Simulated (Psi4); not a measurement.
# O3 (ozone): B3LYP/6-31G(d) (Cartesian functions)

What is the vertical singlet–triplet gap of O3 (ozone) at B3LYP/6-31G* (Cartesian functions)? 

Program for the calculation: Psi4 1.11.

3 further runs of the same task are left out: 2 that didn't finish, 1 set aside as unsound or not needed.

**What was measured.**

NIST CCCBDB quotes, for the gas: dipole moment 0.53 D.

The runs below are set against these values where they give the same quantity.

### 1 The structure to begin with

O3: 3 atoms, total charge 0, spin state singlet. SMILES: `O=[O+][O-]`. The coordinates come from a PBE0-D4/def2-TZVP relaxation.

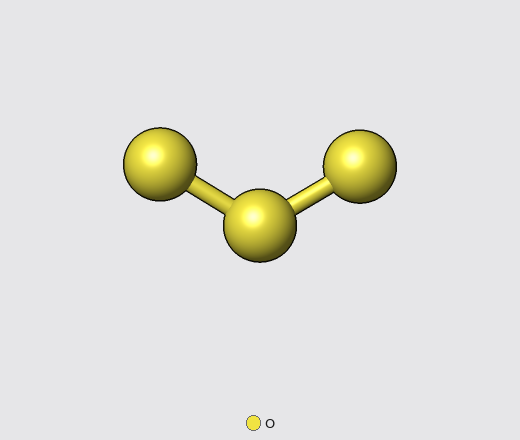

Viewed from a chosen angle; oxygen yellow.

### 2 Energy and gradient at B3LYP/6-31G(d) (Cartesian functions)

The input, input.in:

```
memory 1600 MB

molecule system {
  0 1
  O
  O 1 1.237951
  O 2 1.237944 1 118.38229
  units angstrom
  symmetry c1
}

set reference rks
set puream false
set e_convergence 1e-09
set d_convergence 1e-08
set scf_type pk
set dft_radial_points 99
set dft_spherical_points 590

gradient("b3lyp/6-31G*")
print_variables()
```

Launch:

```bash
$ psi4 input.in input.out -n 1
```

input.out:

```text
[...]
  Running in c1 symmetry.
[...]
  Nuclear repulsion =   70.641652559742099
[...]
  Multiplicity = 1
[...]
  Nalpha       = 12
  Nbeta        = 12
[...]
    Number of basis functions: 45
[...]
   @RKS iter   1:  -225.26432612889369   -7.08712e-02   1.43003e-02 DIIS/ADIIS
[...]
   @RKS iter  10:  -225.40486216371770   -7.24754e-12   4.36915e-09 DIIS
[...]
    Orbital Energies [Eh]
    ---------------------
    Doubly Occupied:
       1A    -19.454404     2A    -19.266225     3A    -19.266200
       4A     -1.391864     5A     -1.113990     6A     -0.771230
       7A     -0.613011     8A     -0.599225     9A     -0.592096
      10A     -0.362687    11A     -0.343772    12A     -0.331124
[...]
  @RKS Final Energy:  -225.40486216371770
   => Energetics <=
    Nuclear Repulsion Energy =             70.6416525597420986
    One-Electron Energy =                -449.0481355922061084
    Two-Electron Energy =                 173.6588972390575805
    DFT Exchange-Correlation Energy =     -20.6572763703112834
    Empirical Dispersion Energy =           0.0000000000000000
    VV10 Nonlocal Energy =                  0.0000000000000000
    Total Energy =                       -225.4048621637176950
[...]
 Multipole Moments:
 ------------------------------------------------------------------------------------
     Multipole            Electronic (a.u.)      Nuclear  (a.u.)        Total (a.u.)
 ------------------------------------------------------------------------------------
 L = 1.  Multiply by 2.5417464519 to convert [e a0] to [Debye]
 Dipole X            :         -0.2142408            0.0000000           -0.2142408
 Dipole Y            :         -0.1277699            0.0000000           -0.1277699
 Dipole Z            :          0.0000000            0.0000000            0.0000000
 Magnitude           :                                                    0.2494479
[...]
  -Total Gradient:
     Atom            X                  Y                   Z
    ------   -----------------  -----------------  -----------------
       1        0.000425442851    -0.033069684392     0.000000000000
       2        0.028472090396     0.016972341168    -0.000000000000
       3       -0.028897950432     0.016097094417     0.000000000000
[...]
```

It took 11 s on 1 thread of Intel Xeon Platinum 8259CL at 2.50GHz (Skylake/Cascade Lake), shared host; peak memory 0.42 GiB.

### 3 The triplet

The input, o3.xyz:

```xyz
3
O3
O      0.848700    -0.535900     0.409500
O     -0.228900    -0.317600    -0.159400
O     -0.619800     0.853500    -0.250100
```

The input, run.py:

```python
import psi4

psi4.set_memory(1600000000)
psi4.set_num_threads(1)
psi4.core.set_output_file('output.dat', False)

with open('o3.xyz') as f:
    atoms = ''.join(f.readlines()[2:])
m = psi4.geometry('0 3\n' + atoms + 'symmetry c1\nno_reorient\nno_com')

psi4.set_options({
    'basis': '6-31G*',
    'reference': 'uks',
    'puream': False,
    'e_convergence': 1e-09,
    'd_convergence': 1e-08,
    'scf_type': 'pk',
    'dft_radial_points': 99,
    'dft_spherical_points': 590,
    'maxiter': 100,
})

e_tot = psi4.gradient('b3lyp')
print('gradient / Eh bohr^-1')
print(e_tot.np.round(6))
```

Launch:

```bash
$ python run.py
```

output.dat:

```text
[...]
  Running in c1 symmetry.
[...]
  Nuclear repulsion =   70.641648328371062
[...]
  Multiplicity = 3
[...]
  Nalpha       = 13
  Nbeta        = 11
[...]
    Number of basis functions: 45
[...]
   @UKS iter   1:  -225.26757866161194   -7.41240e-02   1.10653e-02 ADIIS/DIIS
[...]
   @UKS iter  18:  -225.35502286011550    1.79909e-11   6.17264e-10 DIIS
[...]
   @S^2 Observed:                2.009562661E+00
[...]
    Orbital Energies [Eh]
    ---------------------
    Alpha Occupied:
       1A    -19.420161     2A    -19.274106     3A    -19.274062
       4A     -1.395521     5A     -1.130601     6A     -0.799501
       7A     -0.631270     8A     -0.613030     9A     -0.607999
      10A     -0.402940    11A     -0.375611    12A     -0.374104
      13A     -0.277158
    Alpha Virtual:
      14A      0.106615    15A      0.193710    16A      0.600527
      17A      0.699652    18A      0.710577    19A      0.750021
      20A      0.782458    21A      0.837254    22A      0.879287
      23A      0.916241    24A      0.921693    25A      0.987023
[...]
  @UKS Final Energy:  -225.35502286011550
   => Energetics <=
    Nuclear Repulsion Energy =             70.6416483283710619
    One-Electron Energy =                -449.1436660116012831
    Two-Electron Energy =                 173.8421081512474302
    DFT Exchange-Correlation Energy =     -20.6951133281327024
    Empirical Dispersion Energy =           0.0000000000000000
    VV10 Nonlocal Energy =                  0.0000000000000000
    Total Energy =                       -225.3550228601154970
[...]
 Multipole Moments:
 ------------------------------------------------------------------------------------
     Multipole            Electronic (a.u.)      Nuclear  (a.u.)        Total (a.u.)
 ------------------------------------------------------------------------------------
 L = 1.  Multiply by 2.5417464519 to convert [e a0] to [Debye]
 Dipole X            :         -0.1037492            0.0000000           -0.1037492
 Dipole Y            :         -0.1436560            0.0000000           -0.1436560
 Dipole Z            :         -0.0722168            0.0000000           -0.0722168
 Magnitude           :                                                    0.1913536
[...]
  -Total Gradient:
     Atom            X                  Y                   Z
    ------   -----------------  -----------------  -----------------
       1       -0.076254279105     0.054391593933    -0.036131675354
       2        0.015209423375     0.021134180662     0.010594732727
       3        0.061044543962    -0.075526207201     0.025536725517
[...]
```

On the terminal:

```text
gradient / Eh bohr^-1
[[-0.076254  0.054392 -0.036132]
 [ 0.015209  0.021134  0.010595]
 [ 0.061045 -0.075526  0.025537]]
```

Wall time 24 s (1 thread of Intel Xeon Platinum 8259CL at 2.50GHz (Skylake/Cascade Lake), shared host); peak memory 0.42 GiB.

### 4 Outcome

At B3LYP/6-31G* (Cartesian functions):

| quantity | value |
| --- | --- |
| singlet: total energy | -225.40486 Eh |
| singlet: dipole moment | 0.63 D |
| singlet: HOMO energy | -9.01 eV |
| singlet: LUMO energy | -4.76 eV |
| singlet: HOMO–LUMO gap | 4.25 eV |
| singlet: largest force on an atom | 1.704 eV/Å |
| triplet: total energy | -225.35502 Eh |
| triplet: dipole moment | 0.49 D |
| triplet: HOMO energy (highest over α and β) | -7.54 eV |
| triplet: LUMO energy (lowest over α and β) | -6.01 eV |
| triplet: ⟨S²⟩ | 2.010 |
| triplet: largest force on an atom | 5.163 eV/Å |
| vertical energy of the triplet above the singlet | 1.356 eV |

**Reading.** At this shape the triplet lies 1.36 eV (131 kJ/mol) above the singlet. The largest force (singlet) is 1.70 eV/Å: the shape isn't a stationary point for this species at this level. At B3LYP/6-31G*: The measured dipole moment is 0.53 D (NIST CCCBDB); the computed value is 0.10 D (20 %) too high.
